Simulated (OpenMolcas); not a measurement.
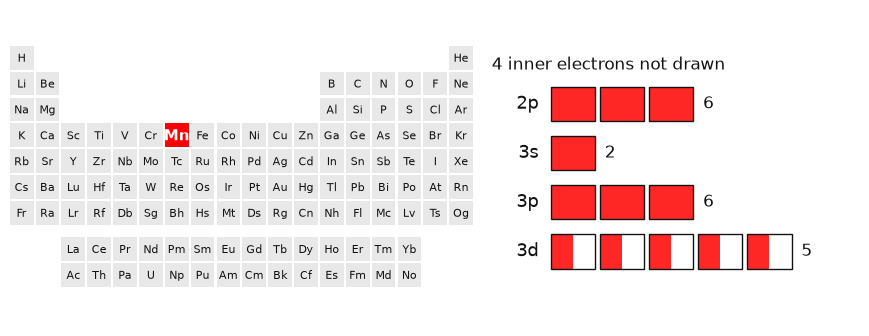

Left, the place of manganese in the periodic table; right, the outer shells of the leading configuration of the lowest level: a box for each of the 2l + 1 orbitals, shaded by the share of the shell that is filled, with the electron count at the right.

**Run report: Mn²⁺, multiconfigurational calculation (part 1 of 2)**

System: Mn²⁺, among 6 point charges of −2 e at 1.67 Å, trigonal prism (D3h), whose field is part of the energies.
Method: state-averaged CASSCF, active space 5 electrons in the shell 3d, basis ANO-RCC-VDZP, DKH2 scalar Hamiltonian, spin-orbit coupling by RASSI with atomic mean-field integrals (OpenMolcas).

Input:
```
&GATEWAY
Coord
1

Mn 0.0 0.0 0.0
Basis=ANO-RCC-VDZP
Group=NoSym
NoMove
AngMom=0.0 0.0 0.0
AMFI
XField
6 Angstrom 0
1.262275 0.000000 1.093417 -2.000000
-0.631138 1.093162 1.093417 -2.000000
-0.631138 -1.093162 1.093417 -2.000000
1.262275 0.000000 -1.093417 -2.000000
-0.631138 1.093162 -1.093417 -2.000000
-0.631138 -1.093162 -1.093417 -2.000000
&SEWARD
&RASSCF
FileOrb=start.orb
Symmetry=1
Spin=6
nActEl=5 0 0
Inactive=9
Ras2=5
CIRoot=1 1 1
SDav=1
CIMx=300
Iter=120 100
PrWF=0.3
OrbListing=Nothing
MaxOrb=0
SupSym
1
10 10 11 12 13 14 23 24 25 26 27
>>> COPY $Project.JobIph JOB001
&RASSCF
FileOrb=start.orb
Symmetry=1
Spin=4
nActEl=5 0 0
Inactive=9
Ras2=5
CIRoot=24 24 1
SDav=24
CIMx=300
Iter=120 100
PrWF=0.3
OrbListing=Nothing
MaxOrb=0
SupSym
1
10 10 11 12 13 14 23 24 25 26 27
>>> COPY $Project.JobIph JOB002
&RASSCF
FileOrb=start.orb
Symmetry=1
Spin=2
nActEl=5 0 0
Inactive=9
Ras2=5
CIRoot=75 75 1
SDav=75
CIMx=300
Iter=120 100
PrWF=0.3
OrbListing=Nothing
MaxOrb=0
SupSym
1
10 10 11 12 13 14 23 24 25 26 27
>>> COPY $Project.JobIph JOB003
&RASSI
NrOfJobIphs=3 1 24 75
1
1 2 3 4 5 6 7 8 9 10 11 12 13 14 15 16 17 18 19 20 21 22 23 24
1 2 3 4 5 6 7 8 9 10 11 12 13 14 15 16 17 18 19 20 21 22 23 24 25 26 27
28 29 30 31 32 33 34 35 36 37 38 39 40 41 42 43 44 45 46 47 48 49 50 51
52 53 54 55 56 57 58 59 60 61 62 63 64 65 66 67 68 69 70 71 72 73 74 75
IphNames
JOB001
JOB002
JOB003
EJob
SpinOrbit
DIPRint=1.0
SOCoupling=1000.0
Subsets=2
Property=9
'ANGMOM' 1 'ANGMOM' 2 'ANGMOM' 3 'MLTPL  1' 1 'MLTPL  1' 2 'MLTPL  1' 3
'AMFI' 1 'AMFI' 2 'AMFI' 3
SOProperty=3
'ANGMOM' 1 'ANGMOM' 2 'ANGMOM' 3
```

The file start.orb holds starting orbitals from an earlier step. A driver script formed the levels outside the program, from RASSI's spin-orbit matrix and the active-space energies, averaged over the components of each term or state.

Hardware: 1 thread of Intel Xeon @ 2.80GHz (Skylake/Cascade Lake), 24 GiB of memory available, shared host.

Run as:
```bash
OMP_NUM_THREADS=1 MOLCAS_MEM=1689 MOLCAS_PROJECT=a pymolcas a.inp > a.log  # once for each step of the input, in one work folder
```

Output (extracts):
```
--- SEWARD ---
Basis set label: MN.ANO-RCC...5S4P2D1F.

      Electronic valence basis set:
      ------------------
      Associated Effective Charge  25.000000 au
      Associated Actual Charge     25.000000 au
      Nuclear Model: Point charge

      Shell  nPrim  nBasis  Cartesian Spherical Contaminant
         s      21       5        X
         p      15       4        X
         d      10       2                 X
         f       6       1                 X
                  Relativistic Douglas-Kroll-Hess integrals:
                    - DKH order of Hamiltonian: 2
                    - DKH order of Properties : 0
                  Atomic mean-field integrals
--- RASSCF ---
Wave function specifications:
      -----------------------------

      Number of closed shell electrons          18
      Number of electrons in active shells       5
      Max number of holes in RAS1 space          0
      Max nr of electrons in RAS3 space          0
      Number of inactive orbitals                9
      Number of active orbitals                  5
      Number of secondary orbitals              20
      Spin quantum number                      2.5
      State symmetry                             1
Orbital specifications:
      -----------------------

      Symmetry species                           1
                                                 a
      Frozen orbitals                            0
      Inactive orbitals                          9
      Active orbitals                            5
      RAS1 orbitals                              0
      RAS2 orbitals                              5
      RAS3 orbitals                              0
      Secondary orbitals                        20
      Deleted orbitals                           0
      Number of basis functions                 34
      Number of CSFs                             1
      Number of root(s) required                 1
      Iter CI   SX   CI       RASSCF       Energy    max ROT     max BLB   max BLB  Level Ln srch  Step   QN
          iter iter root      energy       change     param      element    value   shift minimum  type update
 Nr of preliminary CI iterations:   1
      Total energies have been shifted. Add                -1000.00 au
        1   1    6    1  -164.22296136    0.00E+00   9.10E-02   13  26 1  1.06E-01*  0.00   0.00    SX    NO
        2   1    7    1  -164.23458016   -1.16E-02*  5.72E-02    8  21 1  9.56E-02*  0.00   0.00    SX    NO
        3   1    7    1  -164.23522725   -6.47E-04* -4.59E-02    9  22 1 -8.87E-02*  0.00   0.00    SX    NO
        4   1    7    1  -164.23646215   -1.23E-03*  4.54E-02    8  21 1  8.28E-02*  0.00   0.00    SX    NO
        5   1    7    1  -164.23658370   -1.22E-04* -2.05E-02    9  22 1 -7.91E-02*  0.00   0.50    LS   YES
        6   1    6    1  -164.24247580   -5.89E-03* -2.34E-03    9  22 1 -5.71E-03*  0.00   1.10    QN   YES
        7   1    5    1  -164.24252336   -4.76E-05* -1.38E-04    8  21 1  4.35E-04*  0.00   0.96    QN   YES
        8   1    4    1  -164.24252348   -1.19E-07*  1.55E-05    8  21 1  2.89E-05   0.00   1.04    QN   YES
        9   1    3    1  -164.24252348   -1.13E-09  -2.94E-06   11  24 1  2.62E-06   0.00   1.14    QN   YES
      Convergence after  9 iterations
       10   1    3    1  -164.24252348   -2.61E-11  -2.94E-06    9  22 1 -4.09E-07   0.00   1.14    QN   YES
      Natural orbitals and occupation numbers for root  1
      sym 1:   1.000000   1.000000   1.000000   1.000000   1.000000
::    RASSCF root number  1 Total energy:  -1164.24252348
--- RASSCF ---
Wave function specifications:
      -----------------------------

      Number of closed shell electrons          18
      Number of electrons in active shells       5
      Max number of holes in RAS1 space          0
      Max nr of electrons in RAS3 space          0
      Number of inactive orbitals                9
      Number of active orbitals                  5
      Number of secondary orbitals              20
      Spin quantum number                      1.5
      State symmetry                             1
Orbital specifications:
      -----------------------

      Symmetry species                           1
                                                 a
      Frozen orbitals                            0
      Inactive orbitals                          9
      Active orbitals                            5
      RAS1 orbitals                              0
      RAS2 orbitals                              5
      RAS3 orbitals                              0
      Secondary orbitals                        20
      Deleted orbitals                           0
      Number of basis functions                 34
      Number of CSFs                            24
      Number of root(s) required                24
      Iter CI   SX   CI       RASSCF       Energy    max ROT     max BLB   max BLB  Level Ln srch  Step   QN
          iter iter root      energy       change     param      element    value   shift minimum  type update
 Nr of preliminary CI iterations:   1
      Total energies have been shifted. Add                -1000.00 au
        1   1    3    0  -164.06164134    0.00E+00   2.27E-02   13  26 1 -2.49E-02*  0.00   0.00    SX    NO
        2   1    6    0  -164.06234421   -7.03E-04*  1.72E-02    7  21 1 -3.66E-02*  0.00   0.00    SX    NO
        3   1    6    0  -164.06242658   -8.24E-05* -1.77E-02    9  22 1  3.02E-02*  0.00   0.00    SX    NO
        4   1    6    0  -164.06244311   -1.65E-05* -1.71E-02    9  22 1 -3.05E-02*  0.00   0.00    SX    NO
        5   1    6    0  -164.06250162   -5.85E-05* -8.14E-03    9  22 1  2.96E-02*  0.00   0.51    LS   YES
        6   1    5    0  -164.06331190   -8.10E-04*  2.71E-04    9  22 1  1.13E-03*  0.00   1.04    QN   YES
        7   1    4    0  -164.06331288   -9.78E-07* -3.15E-06    9  22 1  2.27E-05   0.00   1.01    QN   YES
        8   1    3    0  -164.06331288   -2.00E-10   4.41E-07    9  22 1  1.27E-06   0.00   1.03    QN   YES
      Convergence after  8 iterations
        9   1    3    0  -164.06331288    2.27E-13   4.41E-07   12  25 1  9.63E-08   0.00   1.03    QN   YES
      Natural orbitals and occupation numbers for root  1
      sym 1:   1.291020   0.306273   1.694003   0.708980   0.999724
      Natural orbitals and occupation numbers for root  2
      sym 1:   1.694010   0.708986   1.291014   0.306267   0.999724
      Natural orbitals and occupation numbers for root  3
      sym 1:   1.401195   0.598805   1.000000   0.598809   1.401191
::    RASSCF root number  1 Total energy:  -1164.13568700
::    RASSCF root number  2 Total energy:  -1164.13568700
::    RASSCF root number  3 Total energy:  -1164.13108815
::    RASSCF root number  4 Total energy:  -1164.13108815
::    RASSCF root number  5 Total energy:  -1164.10715762
::    RASSCF root number  6 Total energy:  -1164.10715760
::    RASSCF root number  7 Total energy:  -1164.10458374
::    RASSCF root number  8 Total energy:  -1164.10458374
::    RASSCF root number  9 Total energy:  -1164.10185575
::    RASSCF root number 10 Total energy:  -1164.09741805
::    RASSCF root number 11 Total energy:  -1164.09741798
::    RASSCF root number 12 Total energy:  -1164.08254403
::    RASSCF root number 13 Total energy:  -1164.07181344
::    RASSCF root number 14 Total energy:  -1164.07181343
::    RASSCF root number 15 Total energy:  -1164.07022767
::    RASSCF root number 16 Total energy:  -1164.04195093
::    RASSCF root number 17 Total energy:  -1164.04195089
::    RASSCF root number 18 Total energy:  -1164.00222327
::    RASSCF root number 19 Total energy:  -1164.00222325
::    RASSCF root number 20 Total energy:  -1163.99918302
::    RASSCF root number 21 Total energy:  -1163.97121695
::    RASSCF root number 22 Total energy:  -1163.97121695
::    RASSCF root number 23 Total energy:  -1163.96971025
::    RASSCF root number 24 Total energy:  -1163.96971020
--- RASSCF ---
Wave function specifications:
      -----------------------------

      Number of closed shell electrons          18
      Number of electrons in active shells       5
      Max number of holes in RAS1 space          0
      Max nr of electrons in RAS3 space          0
      Number of inactive orbitals                9
      Number of active orbitals                  5
      Number of secondary orbitals              20
      Spin quantum number                      0.5
      State symmetry                             1
Orbital specifications:
      -----------------------

      Symmetry species                           1
                                                 a
      Frozen orbitals                            0
      Inactive orbitals                          9
      Active orbitals                            5
      RAS1 orbitals                              0
      RAS2 orbitals                              5
      RAS3 orbitals                              0
      Secondary orbitals                        20
      Deleted orbitals                           0
      Number of basis functions                 34
      Number of CSFs                            75
      Number of root(s) required                75
      Iter CI   SX   CI       RASSCF       Energy    max ROT     max BLB   max BLB  Level Ln srch  Step   QN
          iter iter root      energy       change     param      element    value   shift minimum  type update
 Nr of preliminary CI iterations:   1
      Total energies have been shifted. Add                -1000.00 au
        1   1    4    0  -163.95677887    0.00E+00  -1.32E-02   13  26 1 -1.49E-02*  0.00   0.00    SX    NO
        2   1    6    0  -163.95702183   -2.43E-04* -1.03E-02    7  21 1 -2.16E-02*  0.00   0.00    SX    NO
        3   1    6    0  -163.95704006   -1.82E-05*  1.06E-02    9  22 1  1.81E-02*  0.00   0.00    SX    NO
        4   1    6    0  -163.95704250   -2.43E-06*  1.04E-02    9  22 1 -1.85E-02*  0.00   0.00    SX    NO
        5   1    6    0  -163.95705378   -1.13E-05* -5.07E-03    9  22 1  1.82E-02*  0.00   0.50    LS   YES
        6   1    5    0  -163.95736358   -3.10E-04*  1.07E-04    9  22 1  4.08E-04*  0.00   1.02    QN   YES
        7   1    3    0  -163.95736373   -1.45E-07*  1.68E-06    9  22 1  3.42E-06   0.00   1.01    QN   YES
        8   1    2    0  -163.95736373   -1.80E-11  -1.54E-07    7  18 1  4.29E-07   0.00   1.05    QN   YES
      Convergence after  8 iterations
        9   1    2    0  -163.95736373    9.09E-13  -1.54E-07    7  18 1  4.33E-08   0.00   1.05    QN   YES
      Natural orbitals and occupation numbers for root  1
      sym 1:   0.972213   0.099217   1.936757   0.099217   1.892596
      Natural orbitals and occupation numbers for root  2
      sym 1:   1.892596   0.099217   1.936757   0.099217   0.972213
      Natural orbitals and occupation numbers for root  3
      sym 1:   1.271275   0.543312   1.370824   0.543313   1.271277
::    RASSCF root number  1 Total energy:  -1164.09468433
::    RASSCF root number  2 Total energy:  -1164.09468429
::    RASSCF root number  3 Total energy:  -1164.07355891
::    RASSCF root number  4 Total energy:  -1164.07355891
::    RASSCF root number  5 Total energy:  -1164.06792489
::    RASSCF root number  6 Total energy:  -1164.06792488
::    RASSCF root number  7 Total energy:  -1164.06457786
::    RASSCF root number  8 Total energy:  -1164.05876536
::    RASSCF root number  9 Total energy:  -1164.05876536
::    RASSCF root number 10 Total energy:  -1164.05256624
::    RASSCF root number 11 Total energy:  -1164.05256624
::    RASSCF root number 12 Total energy:  -1164.04726425
::    RASSCF root number 13 Total energy:  -1164.04726421
::    RASSCF root number 14 Total energy:  -1164.04605391
::    RASSCF root number 15 Total energy:  -1164.04605391
::    RASSCF root number 16 Total energy:  -1164.04046892
::    RASSCF root number 17 Total energy:  -1164.04046892
::    RASSCF root number 18 Total energy:  -1164.03967829
::    RASSCF root number 19 Total energy:  -1164.03967827
::    RASSCF root number 20 Total energy:  -1164.02973456
::    RASSCF root number 21 Total energy:  -1164.02973455
::    RASSCF root number 22 Total energy:  -1164.02174288
::    RASSCF root number 23 Total energy:  -1164.01668937
::    RASSCF root number 24 Total energy:  -1164.01493266
::    RASSCF root number 25 Total energy:  -1164.01493264
::    RASSCF root number 26 Total energy:  -1164.01288241
::    RASSCF root number 27 Total energy:  -1164.00989119
::    RASSCF root number 28 Total energy:  -1164.00989119
::    RASSCF root number 29 Total energy:  -1164.00536354
::    RASSCF root number 30 Total energy:  -1163.99888458
```

(Continued in part 2.) Outcome of the run: converged.

Run time: the OpenMolcas run behind this needed 36 s of wall time on one thread of Intel Xeon at 2.8 GHz (Skylake/Cascade Lake). The machine was shared with other jobs.
